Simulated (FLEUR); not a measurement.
# CrCuO2: parallel and opposed starts, part 4 of 4

Wanted: the moments of CrCuO2 and the energy of each order that was tried.

FLEUR MaX-R8.1; PBE; all-electron FLAPW, Dirac cores, scalar-relativistic bands.

So far, largest spin moment in the muffin-tin sphere (μB): step 2 (order 1, typed as ferro ++) 2.84; step 3 (run 2 (antiferro q=(0,1/2,1/2) +-+-)) 2.75; step 4 (start 3: antiferro q=(0,0,1/2) +-+-) 2.75; step 5 (order 4, typed as antiferro q=(1/2,1/2,1/2) +-+-) 2.83.

### Step 8. Spin–orbit coupling, moments along [001]

Level of this step: PBE; all-electron FLAPW, Dirac cores, scalar-relativistic bands with spin-orbit coupling (FLEUR).

Spin–orbit coupling ties the spins to the lattice and lets orbital moments form.

A new self-consistent run of the start antiferro q=(0,1/2,1/2) +-+-, with the moments along z. The k list default-1 (kpts.xml, not shown) is a Γ-centred 8×4×8 mesh. The seed on Cu dies away in this run, so the pattern is judged on the other seeded atoms.

The input, inp.xml:

```
<?xml version="1.0" encoding="UTF-8" standalone="no"?>
<fleurInput fleurInputVersion="0.39">
   <comment>
      CrCuO2
   </comment>
   <calculationSetup>
      <cutoffs Kmax="4.4" Gmax="13.2" GmaxXC="13.2" numbands="234"/>
      <scfLoop itmax="90" minDistance="0.00002" maxIterBroyd="40" imix="Anderson" alpha="0.05" precondParam="0.7" spinf="2.0" sdNocoIR="T"/>
      <coreElectrons ctail="T" frcor="F" kcrel="0" coretail_lmax="0"/>
      <xcFunctional name="pbe" relativisticCorrections="F"/>
      <magnetism jspins="2"/>
      <soc l_soc="T" theta="0.0" phi="0.0" spav="F"/>
      <expertModes spex="0" secvar="F"/>
      <geometryOptimization l_f="F" forcealpha="1.0" forcemix="BFGS" epsdisp="0.00001" epsforce="0.00001"/>
      <ldaU l_linMix="F" mixParam="0.05" spinf="1.0"/>
   </calculationSetup>
   <cell>
      <bzIntegration valenceElectrons="74.0" mode="hist" fermiSmearingEnergy="0.00110248">
         <kPointListSelection listName="default-1"/>
         <xi:include xmlns:xi="http://www.w3.org/2001/XInclude" href="kpts.xml"> </xi:include>
      </bzIntegration>
      <xi:include xmlns:xi="http://www.w3.org/2001/XInclude" href="sym.xml"> </xi:include>
      <bulkLattice scale="1.0">
         <bravaisMatrix>
            <row-1>    2.8094558294428196     1.6220400793972072    10.7714389102200006</row-1>
            <row-2>   -5.6189116588856391     3.2440801587944144    21.5428778204400011</row-2>
            <row-3>   -2.8094558294428196    -1.6220400793972072    21.5428778204400011</row-3>
         </bravaisMatrix>
      </bulkLattice>
   </cell>
   <atomSpecies>
      <species name="Chromium (3.000" element="Cr" atomicNumber="24">
         <mtSphere radius="2.44" gridPoints="807" logIncrement="0.015"/>
         <atomicCutoffs lmax="10" lnonsphr="8"/>
         <electronConfig flipSpins="F">
            <coreConfig>(1s1/2) (2s1/2) (2p1/2) (2p3/2)</coreConfig>
            <valenceConfig>(3s1/2) (3p1/2) (3p3/2) (4s1/2) (3d3/2) (3d5/2)</valenceConfig>
            <stateOccupation state="(4s1/2)" spinUp="0.5" spinDown="0.5"/>
            <stateOccupation state="(3d3/2)" spinUp="1.0" spinDown="1.0"/>
            <stateOccupation state="(3d5/2)" spinUp="3.0" spinDown="0.0"/>
         </electronConfig>
         <energyParameters s="4" p="4" d="3" f="4"/>
         <lo type="SCLO" l="0" n="3" eDeriv="0"/>
         <lo type="SCLO" l="1" n="3" eDeriv="0"/>
      </species>
      <species name="Chromium (-3.000" element="Cr" atomicNumber="24">
         <mtSphere radius="2.44" gridPoints="807" logIncrement="0.015"/>
         <atomicCutoffs lmax="10" lnonsphr="8"/>
         <electronConfig flipSpins="F">
            <coreConfig>(1s1/2) (2s1/2) (2p1/2) (2p3/2)</coreConfig>
            <valenceConfig>(3s1/2) (3p1/2) (3p3/2) (4s1/2) (3d3/2) (3d5/2)</valenceConfig>
            <stateOccupation state="(4s1/2)" spinUp="0.5" spinDown="0.5"/>
            <stateOccupation state="(3d3/2)" spinUp="1.0" spinDown="1.0"/>
            <stateOccupation state="(3d5/2)" spinUp="0.0" spinDown="3.0"/>
         </electronConfig>
         <energyParameters s="4" p="4" d="3" f="4"/>
         <lo type="SCLO" l="0" n="3" eDeriv="0"/>
         <lo type="SCLO" l="1" n="3" eDeriv="0"/>
      </species>
      <species name="Copper (Cu1.001" element="Cu" atomicNumber="29">
         <mtSphere radius="2.17" gridPoints="717" logIncrement="0.017"/>
         <atomicCutoffs lmax="8" lnonsphr="6"/>
         <electronConfig flipSpins="F">
            <coreConfig>(1s1/2) (2s1/2) (2p1/2) (2p3/2) (3s1/2) (3p1/2) (3p3/2)</coreConfig>
            <valenceConfig>(4s1/2) (3d3/2) (3d5/2)</valenceConfig>
            <stateOccupation state="(4s1/2)" spinUp="1.0" spinDown="0.0"/>
         </electronConfig>
         <energyParameters s="4" p="4" d="3" f="4"/>
      </species>
      <species name="Copper (Cu-1.001" element="Cu" atomicNumber="29">
         <mtSphere radius="2.17" gridPoints="717" logIncrement="0.017"/>
         <atomicCutoffs lmax="8" lnonsphr="6"/>
         <electronConfig flipSpins="F">
            <coreConfig>(1s1/2) (2s1/2) (2p1/2) (2p3/2) (3s1/2) (3p1/2) (3p3/2)</coreConfig>
            <valenceConfig>(4s1/2) (3d3/2) (3d5/2)</valenceConfig>
            <stateOccupation state="(4s1/2)" spinUp="0.0" spinDown="1.0"/>
         </electronConfig>
         <energyParameters s="4" p="4" d="3" f="4"/>
      </species>
      <species name="Oxygen (O)" element="O" atomicNumber="8">
         <mtSphere radius="1.23" gridPoints="407" logIncrement="0.026"/>
         <atomicCutoffs lmax="6" lnonsphr="4"/>
         <electronConfig flipSpins="F">
            <coreConfig>(1s1/2)</coreConfig>
            <valenceConfig>(2s1/2) (2p1/2) (2p3/2)</valenceConfig>
            <stateOccupation state="(2p1/2)" spinUp="0.666667" spinDown="0.666667"/>
            <stateOccupation state="(2p3/2)" spinUp="1.333333" spinDown="1.333333"/>
         </electronConfig>
         <energyParameters s="2" p="2" d="3" f="4"/>
      </species>
   </atomSpecies>
   <atomGroups>
      <atomGroup species="Chromium (3.000">
         <relPos label="                   1">1.000/2.000 .0000000000 1.000/2.000</relPos>
         <force calculate="T" relaxXYZ="TTT"/>
      </atomGroup>
      <atomGroup species="Chromium (-3.000">
         <relPos label="                   2">1.000/2.000 1.000/2.000 1.000/2.000</relPos>
         <force calculate="T" relaxXYZ="TTT"/>
      </atomGroup>
      <atomGroup species="Copper (Cu1.001">
         <relPos label="                   3">.0000000000 .0000000000 .0000000000</relPos>
         <force calculate="T" relaxXYZ="TTT"/>
      </atomGroup>
      <atomGroup species="Copper (Cu-1.001">
         <relPos label="                   4">.0000000000 1.000/2.000 .0000000000</relPos>
         <force calculate="T" relaxXYZ="TTT"/>
      </atomGroup>
      <atomGroup species="Oxygen (O)">
         <relPos label="                   5">.1079200000 .0000000000 .1079200000</relPos>
         <relPos label="                   7">-.1079200000 .0000000000 -.1079200000</relPos>
         <force calculate="T" relaxXYZ="TTT"/>
      </atomGroup>
      <atomGroup species="Oxygen (O)">
         <relPos label="                   6">.1079200000 1.000/2.000 .1079200000</relPos>
         <relPos label="                   8">-.1079200000 1.000/2.000 -.1079200000</relPos>
         <force calculate="T" relaxXYZ="TTT"/>
      </atomGroup>
   </atomGroups>
   <output dos="F" band="F" slice="F">
      <bandDOS minEnergy="-.5*Htr" maxEnergy="0.5*Htr" sigma="0.015" storeEVData="T"/>
      <plotting iplot="0" polar="F">
         <plot TwoD="T" vec1="  1.0  0.0  0.0" vec2="  0.0  1.0  0.0" vec3="  0.0  0.0  1.0" zero="  0.0  0.0  0.0" file="plot"/>
      </plotting>
      <moessbauerParams electricFieldGradient="F" isomerShift="F" coreHyperfine="F" valenceHyperfine="F"/>
   </output>
</fleurInput>
```

The input, crystal.txt:

```
CrCuO2
&input film=F cartesian=F /
1.48670000000  0.85834664520  5.70000000000
-2.97340000000  1.71669329040  11.40000000000
-1.48670000000  -0.85834664520  11.40000000000
1.8897261246
1.0 1.0 1.0

8
24 0.50000000000  0.00000000000  0.50000000000 : 3.000
24 0.50000000000  0.50000000000  0.50000000000 : -3.000
29 0.00000000000  0.00000000000  0.00000000000 : 1.001
29 0.00000000000  0.50000000000  0.00000000000 : -1.001
8 0.10792000000  0.00000000000  0.10792000000
8 0.10792000000  0.50000000000  0.10792000000
8 0.89208000000  0.00000000000  0.89208000000
8 0.89208000000  0.50000000000  0.89208000000

&soc 0.0000000 0.0000000 /
&kpt div1=8 div2=4 div3=8 gamma=T /
```

Started as:

```bash
$ OMP_NUM_THREADS=1 inpgen -f crystal.txt > inpgen.log  # inp.xml is then edited as shown
$ OMP_NUM_THREADS=1 mpirun -n 4 fleur_MPI > fleur.log
```

Output:

```text
[banner, memory and clock lines left out]
Welcome to FLEUR        (www.flapw.de)
      MaX-Release 8.1          (www.max-centre.eu)

 ========== k-point set info ==========
 Selected k-point list: default-1
 k-point list type: mesh
 8 x 4 x 8
 Number of k points: 132

 [... set-up left out ...]
 Iteration:     1   Distance:      43.39264719 me/bohr^3
 Iteration:     2   Distance:      36.14723754 me/bohr^3
 Iteration:     3   Distance:      18.25259112 me/bohr^3
 Iteration:     4   Distance:      13.71465277 me/bohr^3
 Iteration:     5   Distance:      16.77927246 me/bohr^3
 Iteration:     6   Distance:       9.31814180 me/bohr^3
 Iteration:     7   Distance:       3.27531776 me/bohr^3
 Iteration:     8   Distance:       2.53701210 me/bohr^3
 Iteration:     9   Distance:       0.81277082 me/bohr^3
 Iteration:    10   Distance:       0.92261509 me/bohr^3
 Iteration:    11   Distance:       0.48903868 me/bohr^3
 Iteration:    12   Distance:       0.20070902 me/bohr^3
 Iteration:    13   Distance:       0.10411519 me/bohr^3
 Iteration:    14   Distance:       0.09643106 me/bohr^3
 Iteration:    15   Distance:       0.01536988 me/bohr^3
 Iteration:    16   Distance:       0.00589718 me/bohr^3
 Iteration:    17   Distance:       0.00181205 me/bohr^3
 Iteration:    18   Distance:       0.00082296 me/bohr^3
 Iteration:    19   Distance:       0.00027919 me/bohr^3
 Iteration:    20   Distance:       0.00005039 me/bohr^3
 Iteration:    21   Distance:       0.00006658 me/bohr^3
 Iteration:    22   Distance:       0.00001202 me/bohr^3

 ********************************************************************
 Run finished successfully
 Stop message:
   all done
 ********************************************************************

--- out.xml (last complete iteration) ---
<iteration numberForCurrentRun="   22" overallNumber="   22">
         [... left out ...]
         <bandgap value="1.4116638555" units="eV"/>
         <sumValenceSingleParticleEnergies value="-20.2668071085" units="Htr"/>
         <FermiEnergy value="0.2813723498" units="Htr"/>
         [... left out ...]
         <magneticMomentsInMTSpheres units="muBohr">
            <globalMagMoment atomType="1" vec="0.00000   0.00000   2.74532"/>
            <globalMagMoment atomType="2" vec="0.00000   0.00000  -2.74532"/>
            <globalMagMoment atomType="3" vec="0.00000   0.00000   0.00919"/>
            <globalMagMoment atomType="4" vec="0.00000   0.00000  -0.00919"/>
            <globalMagMoment atomType="5" vec="0.00000   0.00000   0.00231"/>
            <globalMagMoment atomType="6" vec="0.00000   0.00000  -0.00231"/>
         </magneticMomentsInMTSpheres>
         <orbitalMomentsInMTSpheres units="muBohr">
            <globalMagMoment atomType="1" vec="0.00146   0.00085  -0.03052"/>
            <globalMagMoment atomType="2" vec="-0.00146  -0.00085   0.03052"/>
            <globalMagMoment atomType="3" vec="0.00004   0.00002  -0.00016"/>
            <globalMagMoment atomType="4" vec="-0.00004  -0.00002   0.00016"/>
            <globalMagMoment atomType="5" vec="0.00030   0.00017  -0.00038"/>
            <globalMagMoment atomType="6" vec="-0.00030  -0.00017   0.00038"/>
         </orbitalMomentsInMTSpheres>
         [... left out ...]
         <totalEnergy value="    -5712.8694900278" units="Htr">
            <sumOfEigenvalues value="    -3265.8380726719">
               <coreElectrons value="-3245.5712655634"/>
               <valenceElectrons value="-20.2668071085"/>
            </sumOfEigenvalues>
         [... left out ...]
            <freeEnergy value="-5712.8694900278"/>
            <extrapolationTo0K value="-5712.8694900278"/>
         </totalEnergy>
         <densityConvergence units="me/bohr^3">
            <chargeDensity spin="1" distance="0.0000073676"/>
            <chargeDensity spin="2" distance="0.0000060859"/>
            <overallChargeDensity distance="0.0000120214"/>
            <spinDensity distance="0.0000061746"/>
         </densityConvergence>
      </iteration>
```

Elapsed: 77 min, on 4 MPI ranks of Arm Neoverse N1, shared host; peak memory 2.7 GiB.

Spin moment in the muffin-tin sphere by atom:

| atom | spin moment in the muffin-tin sphere (μB) |
| --- | --- |
| Cr1 | 2.75 |
| Cr2 | -2.75 |
| Cu3 | 0.01 |
| Cu4 | -0.01 |
| O5 | 0.00 |
| O6 | 0.00 |
| O7 | 0.00 |
| O8 | 0.00 |

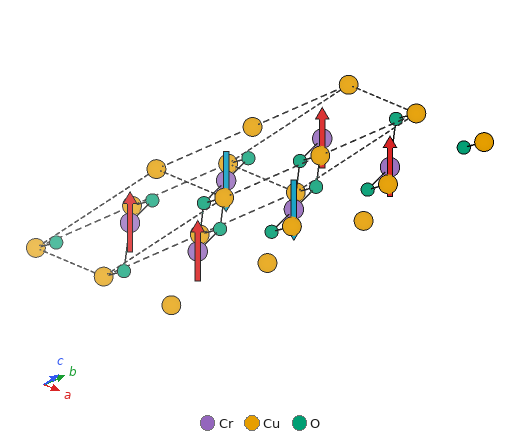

Spin moment in the muffin-tin sphere as arrows, the longest 2.75 μB. Up and down stand for the sign. Arrows give size and sign along the axis of quantisation, drawn up and down the page. The two directions have two colours. Bonds to atoms that aren't drawn are left out. 2×1×1 cells are drawn. Some periodic images of atoms are drawn too.

Numbers from this step:

```
free energy                                                       : -155455.0983 eV
program's band gap on this mesh (in a metal only a level spacing) : 1.412 eV
magnetization                                                     : 0 μB
final state                                                       : antiferromagnetic
orbital moment along the spin                                     : -0.03052 μB
```

Orbital moment in the sphere, along the spin axis by atom:

| atom | orbital moment in the sphere, along the spin axis (μB) |
| --- | --- |
| Cr1 | -0.0305 |
| Cr2 | 0.0305 |
| Cu3 | -0.0002 |
| Cu4 | 0.0002 |
| O5 | -0.0004 |
| O6 | 0.0004 |
| O7 | -0.0004 |
| O8 | 0.0004 |

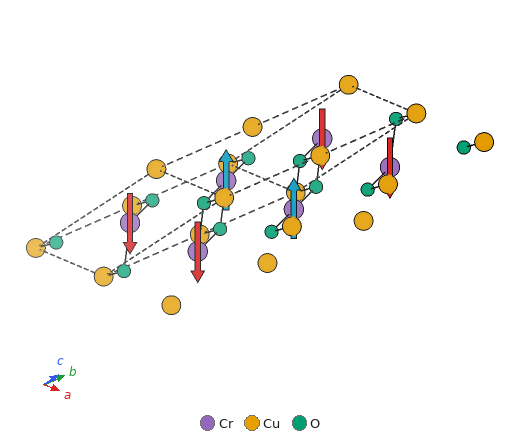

Orbital moment in the sphere, along the spin axis as arrows, the longest 0.0305 μB. Up and down stand for the sign. Arrows give size and sign along the axis of quantisation, drawn up and down the page. The two directions have two colours. Bonds to atoms that aren't drawn are left out. 2×1×1 cells are drawn. Some periodic images of atoms are drawn too.

### Step 9. Summary of results

```json
{
 "lowest state found": "antiferromagnetic (typed antiferro q=(0,1/2,1/2) +-+-)",
 "largest site spin moment": "2.75 μB",
 "next finished state": "antiferromagnetic, 0.133 meV a seeded atom higher",
 "energy gained by spin polarisation": "680 meV a seeded atom",
 "orbital moment on the atom of largest spin, along its spin (spin–orbit run)": "-0.0305 μB"
}
```

**Reading.** The lowest state found is antiferromagnetic, reached from the start antiferro q=(0,1/2,1/2) +-+-, with moments up to 2.75 μB. The two lowest states lie so close that the mesh, the functional or spin–orbit coupling could swap them. Forming the largest moments gains far more than ordering them, so they should outlast the ordering temperature. On the atom of largest spin the orbital moment is almost quenched. This is the lowest of 5 finished starts, no proof of the ground state.

[Logs and program files are shortened in this print: banners, set-up blocks, solver, clock and traceback lines can be left out without a mark of their own.]

[Logs are printed without paths, hosts, clocks, repeated set-up lines and the standing remarks that a program may print on its own settings, such as how far it seeks lower states.]

[Hosts, paths, dates, database ids (printed as entryN), source tags and the programs' standing remarks are cut or masked in the printed files.]

[Where a cell is said to come from a database of computed structures, the database is the Materials Project.]
